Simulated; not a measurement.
# C3H3FMgO2: single points with varied inputs, part 2 of 2

Gaussian basis; the settings change from run to run. The steps go on from the part before.

**7. wPBEh/6-31++G****

Set apart from the defaults: multiplicity 3, a grid of angular degree 11.

File in.yaml:

```yaml
crystal:
  periodic: [false, false, false]
  atoms:
    - {symbol: F, position_ang: [1.626362, -3.377230, 0.301840]}
    - {symbol: Mg, position_ang: [0.868714, -1.798378, 0.160957]}
    - {symbol: O, position_ang: [-0.976226, -1.218087, 0.105965]}
    - {symbol: C, position_ang: [-1.347469, -0.016150, -0.001444]}
    - {symbol: C, position_ang: [-0.523936, 1.104133, -0.099416]}
    - {symbol: C, position_ang: [0.868374, 1.039052, -0.090351]}
    - {symbol: O, position_ang: [1.574100, -0.003587, 0.003738]}
    - {symbol: H, position_ang: [-2.431695, 0.155480, -0.018725]}
    - {symbol: H, position_ang: [-0.990359, 2.076237, -0.186746]}
    - {symbol: H, position_ang: [1.415235, 1.987428, -0.173020]}
basis:
  gaussian: {orbitals: "6-31++G**", final_grid: {core_spheres: 5, valence_spheres: 4, degree: 11}}
magnetization: {spin_polarized: true, initial_magnetization: 2}
hamiltonian: {xc: {name: wPBEh}}
output: {forces: true}
```

Run with:

```console
dft run in.yaml --threads 4 --pin off --events-out ev --progress --plain --max-ram 11315MiB
```

The program printed:

```text
Functional definition: wPBEh
  name "wPBEh"
  cite "Heyd, Scuseria & Ernzerhof, J. Chem. Phys. 118, 8207 (2003) doi:10.1063/1.1564060"
  cite "Krukau, Vydrov, Izmaylov & Scuseria, J. Chem. Phys. 125, 224106 (2006) doi:10.1063/1.2404663"
  cite "Heyd & Scuseria, J. Chem. Phys. 120, 7274 (2004) doi:10.1063/1.1668634"
  cite "Ernzerhof & Perdew, J. Chem. Phys. 109, 3313 (1998) doi:10.1063/1.476928"
  cite "Perdew, Burke & Ernzerhof, Phys. Rev. Lett. 77, 3865 (1996) doi:10.1103/PhysRevLett.77.3865"
  parent pbe
  parameter a = 0.25
  parameter omega = 0.11/bohr
  exchange = wpbe_x - a*pbe_x_sr(omega) + a*exact_x_sr(omega)
  correlation = pbe_c
1335 factors; integrals over basis functions are off by at most 1.6e-3 eV
148 factors; integrals over basis functions are off by at most 6.0e-6 eV
mean field evaluation 1: about -15393.4547 eV, gradient 5.1e1 eV
mean field evaluation 2: about -15378.1899 eV, gradient 8.5e1 eV
mean field evaluation 4: about -15403.5737 eV, gradient 2.9e0 eV
mean field evaluation 8: about -15403.9165 eV, gradient 2.2e-1 eV
mean field evaluation 16: about -15403.9168 eV, gradient 2.4e-4 eV
mean field -15403.91677985 eV, -566.0835005097 hartree, gradient 2.0e-5 eV, S^2 2.006800; 2 other end points of the search recorded, 0 dependent functions left out
the calculation of the forces begins
reference -15403.91687765 eV, -566.0835041038 hartree; 30, 28 occupied and 125, 127 virtual orbitals, 1335 factors
Total energy: -15403.91687765 eV, -566.0835041038 hartree
Atom 0 at     1.626362    -3.377230     0.301840 Å, force     0.195433    -0.407411     0.036256 eV/Å
Atom 1 at     0.868714    -1.798378     0.160957 Å, force    -0.025380     0.053005    -0.004402 eV/Å
Atom 2 at    -0.976226    -1.218087     0.105965 Å, force     0.782278    -1.863910     0.166985 eV/Å
Atom 3 at    -1.347469    -0.016150    -0.001444 Å, force    -3.222553     0.844168    -0.081877 eV/Å
Atom 4 at    -0.523936     1.104133    -0.099416 Å, force    -0.033208     0.069782    -0.005113 eV/Å
Atom 5 at     0.868374     1.039052    -0.090351 Å, force     1.364231     3.028780    -0.265926 eV/Å
Atom 6 at     1.574100    -0.003587     0.003738 Å, force     0.964712    -1.777119     0.159762 eV/Å
Atom 7 at    -2.431695     0.155480    -0.018725 Å, force     0.084349    -0.036366     0.003108 eV/Å
Atom 8 at    -0.990359     2.076237    -0.186746 Å, force    -0.085217     0.177448    -0.016215 eV/Å
Atom 9 at     1.415235     1.987428    -0.173020 Å, force    -0.024644    -0.088377     0.007423 eV/Å
Dipole moment:    -0.535410     1.115742    -0.099808 e Å
```

Run time: 4.8 s. Hardware: 4 threads of Arm Neoverse V2, shared host; peak memory 0.54 GiB.

Largest force 3.332 eV/Å, dipole 5.96 D, ⟨S²⟩ 2.007.

**8. BLYP/cc-pVTZ-DK**

This run has atoms shaken by 0.03 Å, D4 dispersion, high accuracy.

File in.yaml:

```yaml
crystal:
  periodic: [false, false, false]
  atoms:
    - {symbol: F, position_ang: [1.607958, -3.350713, 0.286997]}
    - {symbol: Mg, position_ang: [0.853760, -1.858199, 0.164654]}
    - {symbol: O, position_ang: [-0.939931, -1.255277, 0.088530]}
    - {symbol: C, position_ang: [-1.396201, 0.048133, 0.013968]}
    - {symbol: C, position_ang: [-0.558410, 1.086798, -0.058788]}
    - {symbol: C, position_ang: [0.904834, 1.029804, -0.096982]}
    - {symbol: O, position_ang: [1.572125, -0.065587, 0.000287]}
    - {symbol: H, position_ang: [-2.407845, 0.153745, 0.003441]}
    - {symbol: H, position_ang: [-1.027790, 2.083332, -0.214042]}
    - {symbol: H, position_ang: [1.413475, 1.980917, -0.176060]}
basis:
  gaussian: {orbitals: cc-pVTZ-DK}
hamiltonian: {xc: {name: BLYP}, dispersion: d4}
accuracy: high
output: {forces: true}
```

The command is unchanged.

The program printed:

```text
Functional definition: BLYP
  name "BLYP"
  cite "Becke, Phys. Rev. A 38, 3098 (1988) doi:10.1103/PhysRevA.38.3098"
  cite "Lee, Yang & Parr, Phys. Rev. B 37, 785 (1988) doi:10.1103/PhysRevB.37.785"
  parameter beta = 0.0042
  parameter a = 0.04918
  parameter b = 0.132
  parameter c = 0.2533
  parameter d = 0.349
  exchange = b88_x(beta = beta)
  correlation = lyp_c(a = a, b = b, c = c, d = d)
4486 factors; integrals over basis functions are off by at most 1.5e-8 eV
mean field evaluation 1: about -15420.8490 eV, gradient 9.3e1 eV
mean field evaluation 2: about -15348.0601 eV, gradient 2.1e2 eV
mean field evaluation 4: about -15434.1544 eV, gradient 2.8e1 eV
mean field evaluation 8: about -15435.7750 eV, gradient 8.3e-1 eV
mean field evaluation 16: about -15435.7671 eV, gradient 1.8e-3 eV
mean field -15435.76706002 eV, -567.2539767169 hartree, gradient 4.3e-8 eV, S^2 0.000000; 0 other end points of the search recorded, 0 dependent functions left out
the calculation of the forces begins
reference -15435.76711968 eV, -567.2539789095 hartree; 29, 29 occupied and 227, 227 virtual orbitals, 4486 factors
Total energy: -15436.26907157 eV, -567.2724253011 hartree
Relativity: scalar
Atom 0 at     1.607958    -3.350713     0.286997 Å, force     1.192974    -2.289991     0.196888 eV/Å
Atom 1 at     0.853760    -1.858199     0.164654 Å, force    -0.992331     1.885354    -0.176219 eV/Å
Atom 2 at    -0.939931    -1.255277     0.088530 Å, force    -1.995492     2.708656    -0.058253 eV/Å
Atom 3 at    -1.396201     0.048133     0.013968 Å, force     3.472712    -5.288468     0.278583 eV/Å
Atom 4 at    -0.558410     1.086798    -0.058788 Å, force     2.130329     2.924579    -0.622279 eV/Å
Atom 5 at     0.904834     1.029804    -0.096982 Å, force    -1.995352    -1.608630     0.417134 eV/Å
Atom 6 at     1.572125    -0.065587     0.000287 Å, force     0.192056     1.527950    -0.168801 eV/Å
Atom 7 at    -2.407845     0.153745     0.003441 Å, force    -3.022132     0.287781    -0.021765 eV/Å
Atom 8 at    -1.027790     2.083332    -0.214042 Å, force     0.476497    -0.486650     0.266664 eV/Å
Atom 9 at     1.413475     1.980917    -0.176060 Å, force     0.540738     0.339420    -0.111952 eV/Å
Dipole moment:    -0.369098     1.025105    -0.083177 e Å
```

Wall time 21 s (4 threads of Arm Neoverse V2, shared host); peak memory 1.7 GiB.

Largest force 6.333 eV/Å, dipole 5.25 D.

**9. LC-wPBE/aug-cc-pVDZ**

This run has charge +1, multiplicity 2, a grid of angular degree 11, high accuracy, the search for lower states set to full.

File in.yaml:

```yaml
crystal:
  periodic: [false, false, false]
  atoms:
    - {symbol: F, position_ang: [1.626362, -3.377230, 0.301840]}
    - {symbol: Mg, position_ang: [0.868714, -1.798378, 0.160957]}
    - {symbol: O, position_ang: [-0.976226, -1.218087, 0.105965]}
    - {symbol: C, position_ang: [-1.347469, -0.016150, -0.001444]}
    - {symbol: C, position_ang: [-0.523936, 1.104133, -0.099416]}
    - {symbol: C, position_ang: [0.868374, 1.039052, -0.090351]}
    - {symbol: O, position_ang: [1.574100, -0.003587, 0.003738]}
    - {symbol: H, position_ang: [-2.431695, 0.155480, -0.018725]}
    - {symbol: H, position_ang: [-0.990359, 2.076237, -0.186746]}
    - {symbol: H, position_ang: [1.415235, 1.987428, -0.173020]}
basis:
  gaussian: {orbitals: aug-cc-pVDZ, final_grid: {core_spheres: 5, valence_spheres: 4, degree: 11}}
total_charge: 1
magnetization: {spin_polarized: true, initial_magnetization: 1}
hamiltonian: {xc: {name: LC-wPBE}}
accuracy: high
scf: {lower_state_search: full}
```

Same command.

The program printed:

```text
Functional definition: LC-wPBE
  name "LC-wPBE"
  cite "Vydrov & Scuseria, J. Chem. Phys. 125, 234109 (2006) doi:10.1063/1.2409292"
  cite "Heyd & Scuseria, J. Chem. Phys. 120, 7274 (2004) doi:10.1063/1.1668634"
  cite "Ernzerhof & Perdew, J. Chem. Phys. 109, 3313 (1998) doi:10.1063/1.476928"
  cite "Perdew, Burke & Ernzerhof, Phys. Rev. Lett. 77, 3865 (1996) doi:10.1103/PhysRevLett.77.3865"
  parent pbe
  parameter omega = 0.4/bohr
  exchange = pbe_x_sr(omega) + exact_x_lr(omega)
  correlation = pbe_c
3757 factors; integrals over basis functions are off by at most 3.7e-9 eV
1046 factors; integrals over basis functions are off by at most 2.6e-9 eV
mean field evaluation 1: about -15389.5927 eV, gradient 6.1e1 eV
mean field evaluation 2: about -15389.6067 eV, gradient 6.1e1 eV
mean field evaluation 4: about -15400.3870 eV, gradient 2.2e1 eV
mean field evaluation 8: about -15402.3283 eV, gradient 7.5e-1 eV
mean field evaluation 16: about -15402.3477 eV, gradient 2.1e-2 eV
mean field evaluation 32: about -15402.3477 eV, gradient 8.6e-7 eV
mean field evaluation 64: about -15351.8433 eV, gradient 6.7e1 eV
mean field evaluation 96: about -15402.3014 eV, gradient 1.6e0 eV
mean field evaluation 128: about -15322.5600 eV, gradient 1.0e2 eV
mean field evaluation 160: about -15402.3477 eV, gradient 1.4e-6 eV
mean field evaluation 192: about -15402.3477 eV, gradient 7.4e-4 eV
mean field -15402.34766876 eV, -566.0258367406 hartree, gradient 3.3e-8 eV, S^2 0.781459; 7 other end points of the search recorded, 0 dependent functions left out
reference -15402.34766880 eV, -566.0258367421 hartree; 29, 28 occupied and 163, 164 virtual orbitals, 3757 factors
Total energy: -15402.34766880 eV, -566.0258367421 hartree
```

Wall time 27 s (4 threads of Arm Neoverse V2, shared host); peak memory 1.6 GiB.

⟨S²⟩ 0.781.

**10. B3LYP5/def2-TZVPP**

Edit in.yaml of step 9 so:

```diff
@@ -14,7 +14,3 @@
 basis:
-  gaussian: {orbitals: aug-cc-pVDZ, final_grid: {core_spheres: 5, valence_spheres: 4, degree: 11}}
-total_charge: 1
-magnetization: {spin_polarized: true, initial_magnetization: 1}
-hamiltonian: {xc: {name: LC-wPBE}}
-accuracy: high
-scf: {lower_state_search: full}
+  gaussian: {orbitals: def2-TZVPP}
+hamiltonian: {xc: {name: B3LYP5}}
```

Launched as before.

The program printed:

```text
Functional definition: B3LYP5
  name "B3LYP5"
  cite "Stephens, Devlin, Chabalowski & Frisch, J. Phys. Chem. 98, 11623 (1994) doi:10.1021/j100096a001"
  cite "Becke, Phys. Rev. A 38, 3098 (1988) doi:10.1103/PhysRevA.38.3098"
  cite "Lee, Yang & Parr, Phys. Rev. B 37, 785 (1988) doi:10.1103/PhysRevB.37.785"
  cite "Vosko, Wilk & Nusair, Can. J. Phys. 58, 1200 (1980) doi:10.1139/p80-159"
  parameter a0 = 0.2
  parameter ax = 0.72
  parameter ac = 0.81
  exchange = (1 - a0 - ax)*slater_x + ax*b88_x + a0*exact_x
  correlation = (1 - ac)*vwn5_c + ac*lyp_c
1463 factors; their error is unknown
mean field evaluation 1: about -15406.2177 eV, gradient 8.3e1 eV
mean field evaluation 2: about -15384.4057 eV, gradient 1.4e2 eV
mean field evaluation 4: about -15417.9467 eV, gradient 5.7e0 eV
mean field evaluation 8: about -15418.0082 eV, gradient 2.9e-1 eV
mean field evaluation 16: about -15418.0361 eV, gradient 4.7e-4 eV
mean field -15418.03605633 eV, -566.6023743501 hartree, gradient 7.2e-5 eV, S^2 0.000000; 0 other end points of the search recorded, 0 dependent functions left out
reference -15418.03634641 eV, -566.6023850102 hartree; 29, 29 occupied and 231, 231 virtual orbitals, 1463 factors
Total energy: -15418.03634641 eV, -566.6023850102 hartree
```

Wall time 3.5 s (4 threads of Arm Neoverse V2, shared host); peak memory 0.54 GiB.

**11. All runs side by side**

| level | charge | multiplicity | geometry | functions | energy (eV) | time |
| --- | --- | --- | --- | --- | --- | --- |
| revPBE/aug-cc-pVDZ | 0 | 1 | shaken | 192 | -15416.495 | 3 s |
| B3LYP/ANO-RCC-VTZP | 1 | 2 | relaxed | 256 | -15429.573 | 38 s |
| HF/cc-pVTZ | 0 | 1 | relaxed | 256 | -15358.621 | 4.2 s |
| wB97X-V/ANO-RCC-VTZP | 0 | 1 | relaxed | 256 | -15434.432 | 18 s |
| PBE0-DH/cc-pVTZ | 0 | 1 | relaxed | 256 | -15408.581 | 40 s |
| wPBEh/6-31++G** | 0 | 3 | relaxed | 155 | -15403.917 | 4.8 s |
| BLYP/cc-pVTZ-DK | 0 | 1 | shaken | 256 | -15436.269 | 21 s |
| LC-wPBE/aug-cc-pVDZ | 1 | 2 | relaxed | 192 | -15402.348 | 27 s |
| B3LYP5/def2-TZVPP | 0 | 1 | relaxed | 260 | -15418.036 | 3.5 s |

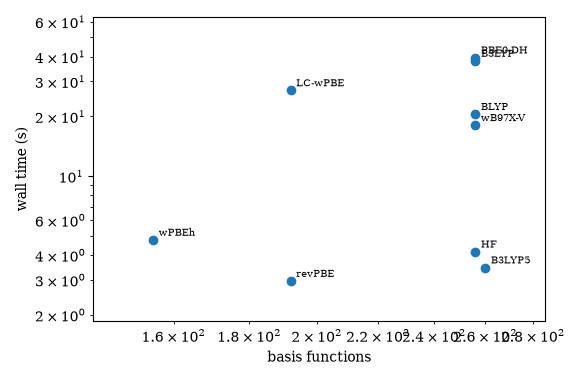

Wall time against the number of basis functions (shared host).

**12. Results**

The summary covers parts 1 to 2.

| quantity | value |
| --- | --- |
| runs | 9 |
| quickest | revPBE/aug-cc-pVDZ, 3 s |
| slowest | PBE0-DH/cc-pVTZ, 40 s |
| spread of total energies, same state and geometry | 75.8 eV |
| dipole, same state and geometry | 5.24 to 5.86 D |

What this shows: Run time spans a factor of 13, from revPBE/aug-cc-pVDZ to PBE0-DH/cc-pVTZ. The jobs differ in tasks and options as well as level. The totals spread over 76 eV; they can't be compared across methods or bases. Some of these runs are scalar-relativistic and others not, which shifts the totals of all-electron atoms past neon by eV; core potentials, where a basis has them, take the core out of the total altogether. At the PBE0-D4/def2-TZVP geometry and in the same state, runs without warnings or point charges leave forces up to 1.18 eV/Å (HF/cc-pVTZ), against 6.3 eV/Å where the atoms were moved.
